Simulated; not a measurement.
**Ti₄Pd: single-point calculation**

- system: Ti₄Pd (I4/mmm, 5 atoms in the cell)
- method: DFT PBEsol, scalar-relativistic, plane waves, PAW, no spin polarisation

The structure derives from a Materials Project entry. Figures and captions count atoms from 1; the log counts them from 0 in places.

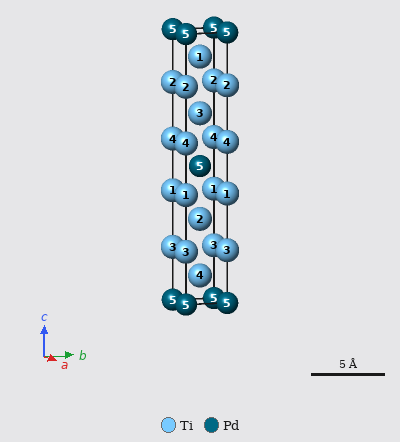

The structure as given in the input (spheres-only view of the cell 2 times as large as that of the calculation, set on its symmetry axes, seen slightly off an axis; atoms are numbered from 1 in the order of the input).

### The input
```yaml
crystal:
  lattice:
    - [0.0, -2.98921, 0.0]
    - [2.98921, 0.0, 0.0]
    - [-1.494605, 1.494605, 9.408859]
  atoms:
    - { symbol: Ti, position: [0.404528, 0.404528, 0.809056] }
    - { symbol: Ti, position: [0.804808, 0.804808, 0.609616] }
    - { symbol: Ti, position: [0.195192, 0.195192, 0.390384] }
    - { symbol: Ti, position: [0.595472, 0.595472, 0.190944] }
    - { symbol: Pd, position: [0.0, 0.0, 0.0] }
basis:
  ecutwfc: 420
  fft_grid_basis: typed
kpoints:
  mp_grid: { grid: [12, 12, 12] }
hamiltonian:
  xc: pbesol
  pseudopotentials: { kind: paw }
scf:
  occupations: { method: gaussian, width: 0.05 }
output:
  forces: true
  stress: true
  eigenvalues: true
  bader: true
  write_density: true
  volumetric_format: npy
```

Hardware: 2 threads of Arm Neoverse N1, 98 GiB of memory available, shared host.

Run as:
```bash
dft run input.yaml --threads 2 --pin off --max-ram 4096MiB --backend cpu --events-out ev --progress --plain --runs-dir out
```

### Output
```
Engine: dft, aarch64-unknown-linux-gnu
Pseudopotentials: kind: paw
Pseudopotential: Ti, paw, valence charge 12, recommended cutoff 420 eV (normal), Ti.paw
Pseudopotential: Pd, paw, valence charge 18, recommended cutoff 420 eV (normal), Pd.paw
Functional definition: PBEsol
  exchange = pbesol_x
  correlation = pbesol_c
Crystal: 5 atoms, lattice volume = 84.072 Å³
Basis set: ecut = 420 eV, 1603 PW (Γ), exchange–correlation on 40×40×144 points (8 copies of the dense FFT grid, shifted against one another)
Bands: 40, of which v1, the nominal top of the filled ones, is band 33 counted from 1 (32 counted from 0)
Symmetry: 16 space group operations
Space group: I4/mmm (ITA 139), of the structure as read, at distance tolerance 4.4e-5 Å
k-points: 163 of 1728
Non-local potential: Ti, projectors of the file, l = 0: 3, l = 1: 2, l = 2: 3, l = 3: 1
Non-local potential: Pd, projectors of the file, l = 0: 2, l = 1: 2, l = 2: 2, l = 3: 1
PAW form: soft (Blöchl's): semilocal exchange-correlation on the pseudo side does not see the compensation charge
PAW frozen core: Ti, regenerated for the run's functional, and the local potential with it (the file was generated under x = pbe(κ = 0.804, μ = 0.2195149727645171), c = pbe(β = 0.06672455060314922))
PAW frozen core: Pd, regenerated for the run's functional, and the local potential with it (the file was generated under x = pbe(κ = 0.804, μ = 0.2195149727645171), c = pbe(β = 0.06672455060314922))
PAW one-centre angular grid: Ti, 590 points (default); XC on 64 Gauss nodes
PAW one-centre angular grid: Pd, 590 points (default); XC on 64 Gauss nodes
Initial density: superposition of atomic densities (neutral atoms: chi_scale 0, normalization atom), corrected by the library's trained network
Initial wavefunctions: pseudopotential atomic-orbital guess
Functional: x = pbesol(κ = 0.804, μ = 0.12345679012345678), c = pbesol(β = 0.046)
SCF iter   1: F=—  HF=-16803.394661 eV  |F-HF|=—  |Δ(HF+E_count)|=         —  Δρ=1.54e-2  dr2=1.00e0  ethr=1.77e-3  ⟨swp⟩=4.4  Hψ=21576  notcnv=0
preconditioner: auto → Kerker (q_TF=auto, 2.620 Å⁻¹)  [metal: Δε(μ)=0.003 eV  Ē_g=3.408 eV  σ=0.050 eV  W_gap=0.03  n_scr=22 (ndim 8)  ℏωp=20.6 eV  f_vac=0.000  D(μ)=7.94/eV (n_scr^D=88)]
SCF iter   2: F=—  HF=-16803.357595 eV  |F-HF|=—  |Δ(HF+E_count)|=   3.71e-2  Δρ=5.77e-3  dr2=1.66e-1  ethr=1.52e-3  ⟨swp⟩=2.0  Hψ=8638  notcnv=0  defer=247
SCF iter   3: F=—  HF=-16803.350897 eV  |F-HF|=—  |Δ(HF+E_count)|=   6.70e-3  Δρ=1.30e-3  dr2=2.19e-3  ethr=2.52e-4  ⟨swp⟩=2.0  Hψ=7220  notcnv=0  defer=251
SCF iter   4: F=—  HF=-16803.350860 eV  |F-HF|=—  |Δ(HF+E_count)|=   3.75e-5  Δρ=3.45e-4  dr2=1.04e-4  ethr=3.32e-6  ⟨swp⟩=2.0  Hψ=7408  notcnv=0  defer=251
SCF iter   5: F=—  HF=-16803.350844 eV  |F-HF|=—  |Δ(HF+E_count)|=   1.63e-5  Δρ=9.35e-5  dr2=2.06e-5  ethr=1.57e-7  ⟨swp⟩=2.1  Hψ=10386  notcnv=0  defer=251
SCF iter   6: F=—  HF=-16803.350869 eV  |F-HF|=—  |Δ(HF+E_count)|=   2.54e-5  Δρ=2.14e-5  dr2=7.90e-7  ethr=3.13e-8  ⟨swp⟩=1.5  Hψ=6669  notcnv=0  defer=251
SCF iter   7: F=-16803.350869 eV  HF=-16803.350869 eV  |F-HF|=2.20e-8  |Δ(HF+E_count)|=   7.47e-8  Δρ=5.19e-6  dr2=3.23e-8  ethr=1.52e-10  ⟨swp⟩=8.8  Hψ=24270  notcnv=0
SCF 1 converged in 7 iterations: F = -16803.350869 eV  dr2 = 3.23e-8
  greatest PAW one-centre occupation: 0.999 electrons in one spin orbital (limit 2), on the Ti atom at site 2 (counted from 0), in its partial waves of l = 0
SCF converged after 7 iterations
Free energy (F): -16803.350869 eV
Harris-Foulkes:  -16803.350869 eV  (|F-HF|=2.20e-8)
Internal energy: -16803.342044 eV  (E = F + TS)
E sigma→0 (E₀):  -16803.346456 eV
Entropy (-TS):   -0.008825 eV (-1.765 meV/atom)
Fermi energy:    14.477671 eV
--- Per-component energies (eV) ---
  E_band       = -820.422418
  E_kinetic    = 1600.862422
  E_local      = -5795.355567  (includes V_loc(G=0)·N_el)
  E_nonlocal   = 253.960828
  E_hartree    = 2413.659074
  E_xc         = -554.671486
  E_vxc        = -697.416994  (∫ρ·V_xc dr)
  E_paw        = -7773.369722  (= ΣΔE_a)
  E_vpaw       = -1009.791297  (= ΣTr[D̂ρ^β])
  E_aug_tail   = 0.000719  (compensation charges beyond the density's cutoff)
  E_ewald      = -6949.288373
  E_core_change = 0.860061  (= ΣΔE_core)
  E_smearing   = -0.008825  (= −TS)
  E_closure    = -0.000000  (closes the sum)
  Σ components = -16803.350869   (vs F -16803.350869, Δ=0.00e0)
--- Forces (eV/Å), atoms counted from 1 ---
  atom   1  Ti     0.00000000     0.00000000     0.10389062
  atom   2  Ti     0.00000000     0.00000000     0.05167005
  atom   3  Ti     0.00000000     0.00000000    -0.05167005
  atom   4  Ti     0.00000000     0.00000000    -0.10389062
  atom   5  Pd    -0.00000000    -0.00000000     0.00000000
  max |Σ_I F_I| component: 1.39e-17 eV/Å
--- Stress (GPa, compression-positive) ---
       -5.553313       0.000000       0.000000
        0.000000      -5.553313       0.000000
        0.000000       0.000000      -5.875118
  P = ⅓ Tr σ = -5.6606 GPa (-56.606 kbar)
--- Band table (eV; the first three rows and the last of 163) ---
  k-point 0: bands = ["-70.4050", "-42.1744", "-42.1718", "-41.9110", "-41.8449", "-36.1386", "-36.0978", "-36.0978", "-18.6548", "-18.5886", "-18.3995", "-18.3995", "-18.3894", "-18.3894", "-18.2887", "-18.1280", "-18.1280", "-18.0596", "-18.0298", "-18.0298", "7.8389", "9.4325", "9.8064", "10.0880", "10.2990", "11.6244", "11.6244", "11.9667", "12.3074", "12.8270", "13.6142", "14.4957", "14.6176", "15.4213", "15.4213", "15.4786", "15.6363", "15.6363", "16.5526", "16.5649"]
  k-point 1: bands = ["-70.4050", "-42.1744", "-42.1718", "-41.9110", "-41.8449", "-36.1386", "-36.0978", "-36.0978", "-18.6539", "-18.5898", "-18.3995", "-18.3995", "-18.3895", "-18.3895", "-18.2881", "-18.1280", "-18.1280", "-18.0599", "-18.0298", "-18.0298", "7.8492", "9.3963", "9.8063", "9.9942", "10.4388", "11.6244", "11.6244", "11.9594", "12.3074", "12.8343", "13.5936", "14.5170", "14.6094", "15.4023", "15.4023", "15.4706", "15.6656", "15.6656", "16.4862", "16.5963"]
  k-point 2: bands = ["-70.4050", "-42.1744", "-42.1718", "-41.9110", "-41.8449", "-36.1386", "-36.0978", "-36.0978", "-18.6514", "-18.5933", "-18.3994", "-18.3994", "-18.3895", "-18.3895", "-18.2864", "-18.1279", "-18.1279", "-18.0606", "-18.0298", "-18.0298", "7.8788", "9.2945", "9.8061", "9.8959", "10.6677", "11.6244", "11.6244", "11.9362", "12.3074", "12.8555", "13.5389", "14.5733", "14.5860", "15.3644", "15.3644", "15.4476", "15.7339", "15.7339", "16.3702", "16.6147"]
  k-point 162: bands = ["-70.3934", "-42.1018", "-42.1004", "-41.8294", "-41.8294", "-36.1782", "-36.1782", "-36.1242", "-18.6914", "-18.6914", "-18.6630", "-18.6630", "-18.4895", "-18.4665", "-18.3634", "-18.3634", "-18.2172", "-18.2172", "-18.1994", "-18.1994", "9.5377", "10.2606", "10.2606", "10.5702", "12.2132", "12.4405", "12.8274", "13.0259", "13.0259", "13.1488", "13.5812", "13.5812", "14.1056", "14.6680", "14.6680", "16.0856", "16.0856", "16.8540", "16.9256", "17.5806"]
--- Bader charges: 5 sites ---
  site symbol  charge [e]  shift [e]
     0     Ti      0.5189     0.0021
     1     Ti      0.1024     0.0000
     2     Ti      0.1024     0.0000
     3     Ti      0.5189     0.0021
     4     Pd     -1.2426     0.0042
  estimated error of the sums over rays = 4.7e-4 e
```

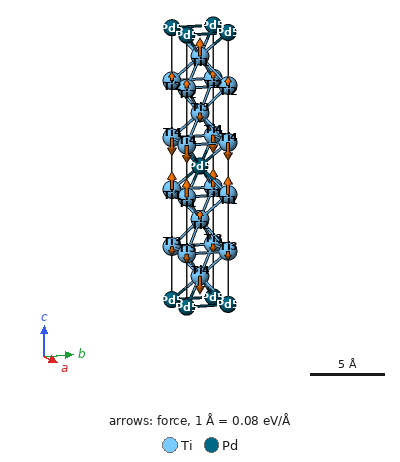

Forces on the atoms as orange arrows (ball-and-stick view of the cell 2 times as large as that of the calculation, set on its symmetry axes, seen slightly off an axis; atoms are numbered from 1 in the order of the input). The largest act on Ti1, Ti4 (0.10 eV/Å); Ti2, Ti3 (0.05 eV/Å). The geometry is not a stationary point of this energy.

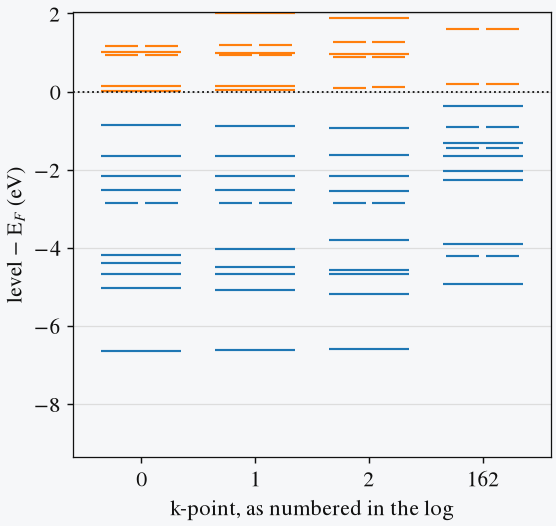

Kohn–Sham levels near the Fermi level (dotted) at the few k-points that the log prints; levels within 0.02 eV of each other stand side by side. The system is metallic on the full mesh.

### Results in brief

| quantity | value |
| --- | --- |
| outcome | converged |
| space group (tolerance 0.01 Å) | I4/mmm (139) |
| electrons treated | 66 |
| free energy | −16803.3509 eV |
| Fermi energy | 14.478 eV |
| gap on the k-point mesh | none (metallic) |
| pressure | −5.66 GPa |
| largest force (length of the vector) | 0.104 eV/Å |
| wall time | 46 s (CPU time 90 s) |
| peak memory | 0.62 GiB |

### Notes

The cell is under a tension of 5.7 GPa at this level, so it is not at its equilibrium volume.
